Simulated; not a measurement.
# Lattice dynamics of KCdF3 (Pm-3m), part 2 of 2

Aim: the phonons of KCdF3 (Pm-3m) at a cell relaxed beforehand at this level. After the zone centre comes a 4×4×4 q mesh on a 8×8×8 k mesh.

DFT PBEsol, scalar-relativistic, plane waves, PAW; PAW set soft_1.

So far. Step 2 (Linear response at the zone centre): Before it was imposed, the acoustic sum rule was missed by 2.4e-4 eV/Å² and the charge sum rule by 7.6e-8 e. Small misses are needed for a sound result but don't prove that mesh and cutoff are converged. The lowest optical mode is imaginary, 42.3i cm⁻¹, so the energy falls along it.

## (3) The dispersion

Stability and thermal properties need the whole zone. Linear response on a 4×4×4 q mesh gives force constants as far as a supercell of that size would, and the tensors from the zone-centre run are typed in so that the long-range dipole term is interpolated apart.

input.yaml reads:

```yaml
crystal:
  lattice:
    - [4.3853585298, 0.0, 0.0]
    - [0.0, 4.3853585298, 0.0]
    - [0.0, 0.0, 4.3853585298]
  atoms:
    - { symbol: K, position: [0.0, 0.0, 0.0] }
    - { symbol: Cd, position: [0.5, 0.5, 0.5] }
    - { symbol: F, position: [0.0, 0.5, 0.5] }
    - { symbol: F, position: [0.5, 0.0, 0.5] }
    - { symbol: F, position: [0.5, 0.5, 0.0] }
kpoints:
  mp_grid: { grid: [8, 8, 8] }
hamiltonian:
  xc: pbesol
  pseudopotentials: { kind: paw, paw: { folder: soft_1 }, xc_functional: pbe }
scf:
  occupations: { method: fixed }
output:
  eigenvalues: true
phonons:
  method: dfpt
  qmesh: [4, 4, 4]
  temperatures: { t_max: 1000, t_step: 50 }
  qpath:
    path:
      - [[0.0, 0.0, 0.0], [0.0, 0.5, 0.0], [0.5, 0.5, 0.0], [0.0, 0.0, 0.0], [0.5, 0.5, 0.5], [0.0, 0.5, 0.0]]
      - [[0.5, 0.5, 0.5], [0.5, 0.5, 0.0]]
    npoints: 10
  non_analytic_term:
    high_frequency_dielectric_tensor: [[2.3682, 0.0, 0.0], [0.0, 2.3682, 0.0], [0.0, 0.0, 2.3682]]
    born_effective_charges:
      - { species: K, tensor: [[1.1973, 0.0, 0.0], [0.0, 1.1973, 0.0], [0.0, 0.0, 1.1973]] }
      - { species: Cd, tensor: [[2.324, 0.0, 0.0], [0.0, 2.324, 0.0], [0.0, 0.0, 2.324]] }
      - { species: F, tensor: [[-1.7887, 0.0, 0.0], [0.0, -0.8663, 0.0], [0.0, 0.0, -0.8663]] }
      - { species: F, tensor: [[-0.8663, 0.0, 0.0], [0.0, -1.7887, 0.0], [0.0, 0.0, -0.8663]] }
      - { species: F, tensor: [[-0.8663, 0.0, 0.0], [0.0, -0.8663, 0.0], [0.0, 0.0, -1.7887]] }
    source: "zone-centre run at this cell"
```

On the command line:

```sh
> dft run input.yaml --threads 4 --pin off --max-ram 10240MiB --backend cpu --events-out ev --progress --plain --runs-dir out
```

Numbers of over 12 decimals in the logs are rounded to 6 here.

Log:

```text
[...]
Crystal: 5 atoms, lattice volume = 84.336 Å³
Basis set: ecut = 420 eV, 1647 PW (Γ), exchange–correlation on 60×60×60 points (8 copies of the dense FFT grid, shifted against one another)
Bands: 30, of which v1, the nominal top of the filled ones, is band 25 counted from 1 (24 counted from 0)
Symmetry: 48 space group operations
k-points: 35 of 512
[...]
SCF iter   1: F=—  HF=-12114.354701 eV  |F-HF|=—  |Δ(HF+E_count)|=         —  Δρ=2.08e-1  dr2=3.07e1  ethr=3.10e-3  ⟨swp⟩=4.4  Hψ=3814  notcnv=0  defer=66
[...]
SCF iter  12: F=-12105.116770 eV  HF=-12105.116770 eV  |F-HF|=3.64e-12  |Δ(HF+E_count)|=  1.46e-11  Δρ=8.08e-8  dr2=4.75e-12  ethr=1.00e-12  ⟨swp⟩=10.8  Hψ=5961  notcnv=0
SCF 1 converged in 12 iterations: F = -12105.116770 eV  dr2 = 4.75e-12
[...]
NSCF: frozen V_eff on 35 k-points
[...]
DFPT response loops at q = (0, 0, 0) (fractional): preconditioner auto → none (the input reference at scf.mixing.eps_inf says where Resta's filter doesn't serve); β = 0.50; Broyden in place of MSR1
[...]
SCF converged after 12 iterations
Free energy (F): -12105.116770 eV
[...]
Internal energy: -12105.116770 eV  (E = F + TS)
E sigma→0 (E₀):  -12105.116770 eV
Fermi energy:    3.943391 eV
[...]
--- Band table (eV; the first three rows and the last of 35) ---
  k-point 0: bands = [... 21 lower, 2.1032, 2.1631, 2.1631, 2.1631, 6.9032, 12.1362, 12.1362, 12.5074, ... 1 higher]
  k-point 1: bands = [... 21 lower, 2.1114, 2.1256, 2.1738, 2.1738, 7.1701, 12.1583, 12.2339, 12.5995, ... 1 higher]
  k-point 2: bands = [... 21 lower, 2.1096, 2.1096, 2.2236, 2.2236, 7.8869, 11.8975, 12.4788, 13.1197, ... 1 higher]
  k-point 34: bands = [... 21 lower, 2.5232, 2.5232, 3.9434, 3.9434, 11.5804, 11.5804, 11.5804, 12.7265, ... 1 higher]
--- Phonons (Γ-DFPT): 4 representative perturbations + reference (Σ response iterations 13) ---
  ASR residual: 2.261e-4 → 0.000e0 eV/Å²; symmetrization residual: 8.838e-6 eV/Å²
  ASR residual per site (eV/Å²): 3.64e-5 1.31e-5 2.26e-4 2.26e-4 2.26e-4
[...]
--- Phonons (arbitrary-q DFPT): 10 irreducible q on the 4×4×4 mesh ---
  q = [0.0000, 0.0000, 0.0000] (star 1, of the zone-centre solve; hermiticity 1.56e-6, symmetrization 1.21e-11): -42.28 -42.28 -42.28 -0.00 0.00 0.00 33.47 33.47 33.47 124.46 124.46 124.46 426.91 426.91 426.91
  q = [0.0000, 0.0000, 0.2500] (star 6, 9 solved perturbations in 1560 linear systems a pass and spin channel, the states on 200 of 512 k-point pairs; hermiticity 7.22e-7, symmetrization 1.57e-12): -37.55 -37.55 17.76 17.76 49.64 56.79 56.79 81.76 116.87 116.87 119.38 195.73 426.49 426.49 469.61
[...]
q = [0.0000, 0.2500, -0.5000] (star 12, 15 solved perturbations on 200 of 512 k-point pairs; hermiticity 8.73e-7, symmetrization 8.70e-13): -72.36 -32.29 -8.08 10.55 45.52 83.50 93.02 93.35 113.36 155.04 163.66 213.23 364.90 425.66 480.86
[...]
sum rule: each row above includes the acoustic sum rule's correction from the zone centre's row sums; it moved no ω² by more than (1.80 cm⁻¹)²
  mesh force constants: q→R imaginary residual 7.19e-19; ASR residual 2.261e-4 → 0.000e0 eV/Å²; symmetrization residual 1.243e-14 eV/Å²
  interpolated dispersion: 63 rows × 15 modes
  density of states and harmonic sums: on the 16×16×16 q-mesh, interpolated from the force constants of a 4×4×4 supercell (with the dipole–dipole term of supplied tensors)
  largest difference from the sums on the solved wave vectors: F 1.30e-1 eV, S 1.47e-4 and C_V 1.79e-5 eV/K
  zero-point energy: 0.137848 eV/cell   skipped modes (ω ≤ 0): 551, of them read as no rigid motion or as one in doubt: 548 (3.341e0 modes/cell left out, lowest -97.64 cm⁻¹)   left out of the sums: 2.23e-1 of the cell's modes: C_V's classical limit lies that fraction below 3 k_B per atom; for a crystal, a wire or a layer, F and S can be off by more, and a phonons.interpolated_qmesh denser along its periods is the remedy for the sampling
```

Run time: 14 min. Hardware: 4 threads of Arm Neoverse V1, shared host; peak memory 2.9 GiB.

This step gave:

```yaml
sum_rule_residual_before_enforcement: 2.26e-4 eV/Å²
lowest_frequency_on_the_path: -97.64 cm⁻¹
highest_frequency_on_the_path_or_at_a_solved_wavevector: 508.7 cm⁻¹
lowest_mode_on_the_q_mesh_acoustic_modes_at_gamma_apart: -97.64 cm⁻¹
```

Frequencies (cm⁻¹) solved at each irreducible wavevector; negative means imaginary. Frequencies by wavevector, by row:

```tsv
q in reciprocal lattice units	star	mode 1	mode 2	mode 3	mode 4	mode 13	mode 14	mode 15
0 0 0	1	-42.3	-42.3	-42.3	0	426.9	426.9	426.9
0 0 0.25	6	-37.5	-37.5	17.8	17.8	426.5	426.5	469.6
0 0 -0.5	3	-31	-31	14.7	14.7	426.1	426.1	451.2
0 0.25 0.25	12	-59	-38.5	-28.8	42.4	385.3	426.1	484.9
0 0.25 -0.5	12	-72.4	-32.3	-8.1	10.6	364.9	425.7	480.9
0 -0.5 -0.5	3	-96.6	-45.9	-45.9	34.3	326.6	425.2	485.1
0.25 0.25 0.25	8	-64.2	-52.4	-52.4	4.1	384.8	384.8	498.3
0.25 0.25 -0.5	12	-77.5	-64	-51.1	-22.6	355.5	384.2	498.8
0.25 -0.5 -0.5	6	-97.1	-70.4	-70.4	3.5	326.5	372.3	503.2
-0.5 -0.5 -0.5	1	-97.6	-97.6	-97.6	-20.1	326.4	326.4	508.7
```

Interpolated from a 4×4×4 q mesh, with the LO-TO term (at Γ the limit along the path; where Γ stands inside the path, tables give the limit on arrival). The phonon branches at the labelled points (cm⁻¹):

```tsv
point	branch 1	branch 2	branch 3	branch 4	branch 12	branch 13	branch 14	branch 15
Γ	-42	-42	0	0	185	427	427	485
X	-31	-31	15	15	220	426	426	451
M	-97	-46	-46	34	201	327	425	485
Γ	-42	-42	0	0	185	427	427	485
R	-98	-98	-98	-20	184	326	326	509
X	-31	-31	15	15	220	426	426	451
jump to R	-98	-98	-98	-20	184	326	326	509
M	-97	-46	-46	34	201	327	425	485
```

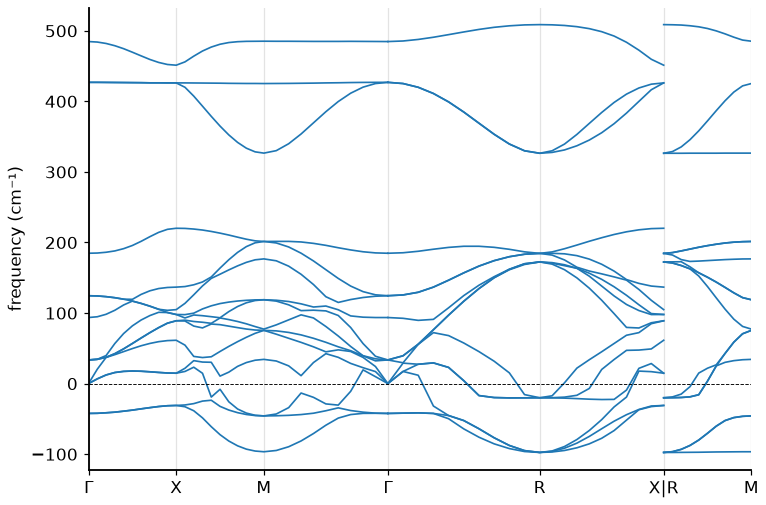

Phonon branches along the path.

The phonon density of states has structure finer than the step of the table below, so its rows give means over 50 cm⁻¹, whole bins alone (the curve runs from -97.5 to 508 cm⁻¹). Peaks (cm⁻¹: height): -42.5: 0.0832, -17.5: 0.0490, 27.5: 0.0579, 47.5: 0.0573, 122.5: 0.0595, 197.5: 0.0553, 422.5: 0.0618.

Tetrahedra on a 16×16×16 mesh, mean over bins of 5 cm-1. Interpolated from a 4×4×4 q mesh. Table of phonon density of states by wavenumber; means over each step:

```tsv
wavenumber (cm⁻¹)	phonon density of states (1/cm⁻¹/cell)
-50	0.0423
0	0.0270
50	0.0416
100	0.0446
150	0.0461
200	0.0277
250	1.7e-6
300	1.7e-4
350	0.0131
400	0.0235
450	0.00516
```

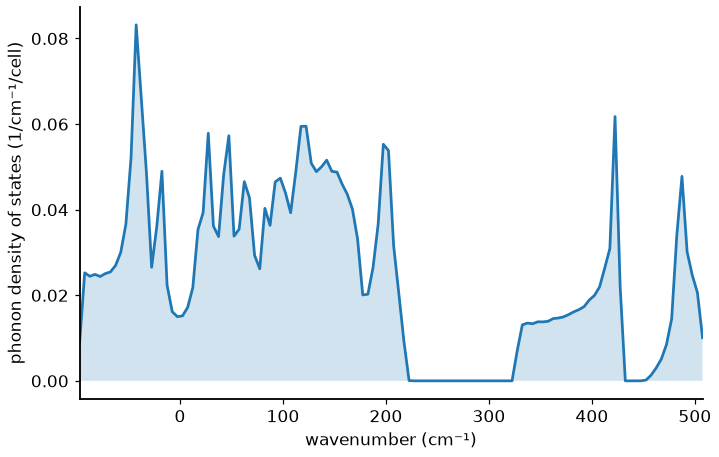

Phonon density of states against wavenumber.

The partial phonon density of states has structure finer than the step of the table below, so its rows give means over 50 cm⁻¹, whole bins alone (the curve runs from -107 to 534 cm⁻¹). Peaks (cm⁻¹: height): Cd 102.7: 0.0208, 122.8: 0.0208, 199.3: 0.0253, 420.9: 0.00402; F -66.5: 0.0270, -46.4: 0.0351, 46.3: 0.0264, 122.8: 0.0294, 199.3: 0.0203, 420.9: 0.0389, 485.3: 0.0350; K -38.3: 0.0344, -18.2: 0.0311, 30.1: 0.0162.

Phonopy on the run's constants, 13x13x13 mesh, Gaussian sigma 4.6 cm-1. Interpolated from a 4×4×4 q mesh. The partial phonon density of states by wavenumber; means over each step; values in 1/cm⁻¹/cell:

```tsv
wavenumber (cm⁻¹)	Cd	F	K
-50	3.0e-4	0.0258	0.0163
0	0.00175	0.00961	0.0149
50	0.00591	0.0225	0.0135
100	0.0166	0.0202	0.00782
150	0.0169	0.0237	0.00519
200	0.0150	0.0109	0.00222
250	5.8e-5	3.5e-5	1.7e-6
300	2.3e-6	3.6e-4	0
350	4.7e-4	0.0125	2.5e-6
400	0.00186	0.0210	9.6e-6
450	4.7e-4	0.00564	1.6e-5
500	7.5e-4	0.0169	5.9e-5
```

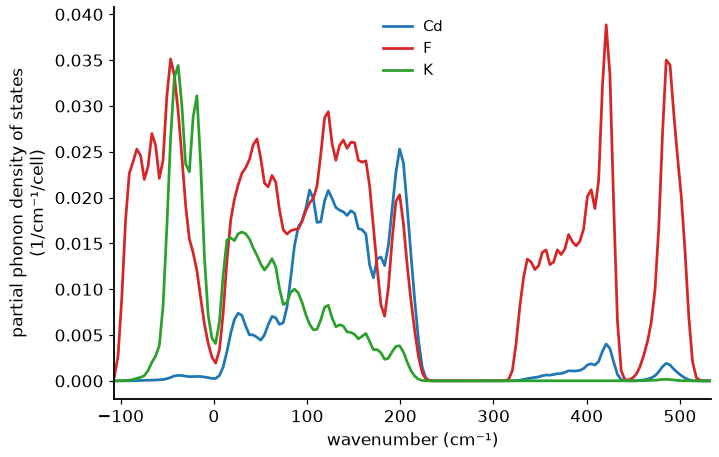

Partial phonon density of states against wavenumber.

Symmetry leaves 10 wavevectors to solve. The lowest mode among them, the acoustic zeros apart, lies at q = (-0.5, -0.5, -0.5) and is imaginary, 97.6i cm⁻¹, so the energy falls along it.

## (4) Another isotope, element Cd, natural mass 112.414 amu

An isotope changes the mass and not the force constants, so no new electronic calculation is needed; the shifts show which modes move this element.

The same force constants with the mass of Cd changed from 112.414 to 115.905 u (phonopy, no LO-TO term). Both lists are sorted by frequency; levels can cross, so a row need not hold one and the same mode. Modes under 3 cm⁻¹ are left out. Isotope shifts, by row, the first 40 of 57 rows:

```tsv
q	rank	natural mass (cm⁻¹)	changed mass (cm⁻¹)
0 0 0	1	-42.28	-42.28
0 0 0	2	-42.28	-42.28
0 0 0	3	-42.28	-42.28
0 0 0	7	33.47	33.47
0 0 0	8	33.47	33.47
0 0 0	9	33.47	33.47
0 0 0	10	124.5	123.8
0 0 0	11	124.5	123.8
0 0 0	12	124.5	123.8
0 0 0	13	426.9	426.3
0 0 0	14	426.9	426.3
0 0 0	15	426.9	426.3
0 0 0.25	1	-37.55	-37.54
0 0 0.25	2	-37.55	-37.54
0 0 0.25	3	17.76	17.65
0 0 0.25	4	17.76	17.65
0 0 0.25	5	49.64	49.64
0 0 0.25	6	56.79	56.66
0 0 0.25	7	56.79	56.66
0 0 0.25	8	81.76	81.56
0 0 0.25	9	116.9	116.2
0 0 0.25	10	116.9	116.2
0 0 0.25	11	119.4	118.5
0 0 0.25	12	195.7	194.9
0 0 0.25	13	426.5	425.9
0 0 0.25	14	426.5	425.9
0 0 0.25	15	469.6	469.1
0 0 -0.5	1	-30.99	-30.99
0 0 -0.5	2	-30.99	-30.99
0 0 -0.5	3	14.69	14.61
0 0 -0.5	4	14.69	14.61
0 0 -0.5	5	61.44	61.44
0 0 -0.5	6	88.97	88.97
0 0 -0.5	7	88.97	88.97
0 0 -0.5	8	97.93	97.1
0 0 -0.5	9	97.93	97.1
0 0 -0.5	10	104.8	104.8
0 0 -0.5	11	136.7	135.9
0 0 -0.5	12	220.1	218
0 0 -0.5	13	426.1	425.4
```

A mode of this element alone would shift by -1.52 %. The highest zone-centre frequency without the field goes from 426.9 to 426.3 cm⁻¹ (-0.1 %).

## (5) Another isotope, element K, natural mass 39.0983 amu

The same for K, from 39.10 to 40.96 u.

The same force constants with the mass of K changed from 39.098 to 40.962 u (phonopy, no LO-TO term). Both lists are sorted by frequency; levels can cross, so a row need not hold one and the same mode. Modes under 3 cm⁻¹ are left out. Isotope shifts, by row, the first 40 of 57 rows:

```tsv
q	rank	natural mass (cm⁻¹)	changed mass (cm⁻¹)
0 0 0	1	-42.28	-41.66
0 0 0	2	-42.28	-41.66
0 0 0	3	-42.28	-41.66
0 0 0	7	33.47	33.47
0 0 0	8	33.47	33.47
0 0 0	9	33.47	33.47
0 0 0	10	124.5	124
0 0 0	11	124.5	124
0 0 0	12	124.5	124
0 0 0	13	426.9	426.9
0 0 0	14	426.9	426.9
0 0 0	15	426.9	426.9
0 0 0.25	1	-37.55	-36.99
0 0 0.25	2	-37.55	-36.99
0 0 0.25	3	17.76	17.71
0 0 0.25	4	17.76	17.71
0 0 0.25	5	49.64	49.64
0 0 0.25	6	56.79	56.68
0 0 0.25	7	56.79	56.68
0 0 0.25	8	81.76	80.53
0 0 0.25	9	116.9	116.5
0 0 0.25	10	116.9	116.5
0 0 0.25	11	119.4	118.5
0 0 0.25	12	195.7	195.7
0 0 0.25	13	426.5	426.5
0 0 0.25	14	426.5	426.5
0 0 0.25	15	469.6	469.5
0 0 -0.5	1	-30.99	-30.47
0 0 -0.5	2	-30.99	-30.47
0 0 -0.5	3	14.69	14.69
0 0 -0.5	4	14.69	14.69
0 0 -0.5	5	61.44	61.44
0 0 -0.5	6	88.97	88.42
0 0 -0.5	7	88.97	88.42
0 0 -0.5	8	97.93	97.93
0 0 -0.5	9	97.93	97.93
0 0 -0.5	10	104.8	102.4
0 0 -0.5	11	136.7	136.7
0 0 -0.5	12	220.1	220.1
0 0 -0.5	13	426.1	426.1
```

A mode of this element alone would shift by -2.30 %. The highest zone-centre frequency without the field goes from 426.9 to 426.9 cm⁻¹ (+0.0 %).

## (6) Summary of results

```json
{
  "space group (within 0.01 Å)": "Pm-3m",
  "volume per atom": "16.9 Å³",
  "gap on the k-mesh": "2.96 eV",
  "highest optical mode at the zone centre (no LO-TO term)": "427 cm⁻¹",
  "top of the zone-centre spectrum with the field": "485 cm⁻¹",
  "lowest optical zone-centre mode": "-42.3 cm⁻¹",
  "mean high-frequency dielectric constant": "2.37",
  "largest Born charge (third of the trace)": "2.32 e",
  "lowest mode on the q mesh (acoustic modes at Γ apart)": "-97.6 cm⁻¹",
  "highest frequency on the path or at a solved wavevector": "509 cm⁻¹",
  "imaginary modes on the 4×4×4 q mesh": "yes"
}
```

Modes are clearly imaginary (beyond 10i cm⁻¹) at 10 of the 10 irreducible wavevectors, most at q = (-0.5, -0.5, -0.5) (97.6i cm⁻¹), so this structure is not a minimum of the energy. Without the field, the optical modes at Γ span -42 to 427 cm⁻¹ (negative means imaginary). The highest mode in this list at Γ, 426.9 cm⁻¹, is mostly motion of F (90 % of the kinetic energy). With the macroscopic field of the longitudinal modes the top of the zone-centre spectrum lies at 485 cm⁻¹, against 427 cm⁻¹ without it. Among the real modes, the strongest infrared line is at 427 cm⁻¹. The PAW files were made for PBE and serve the other functionals too. These are harmonic frequencies at zero temperature: anharmonic shifts, linewidths and thermal expansion are left out.

[Logs are printed without paths, hosts, clocks, repeated set-up lines and the standing remarks that a program may print on its own settings, such as how far it seeks lower states.]

[Hosts, paths, dates, database ids (printed as entryN), source tags and the programs' standing remarks are cut or masked in the printed files.]
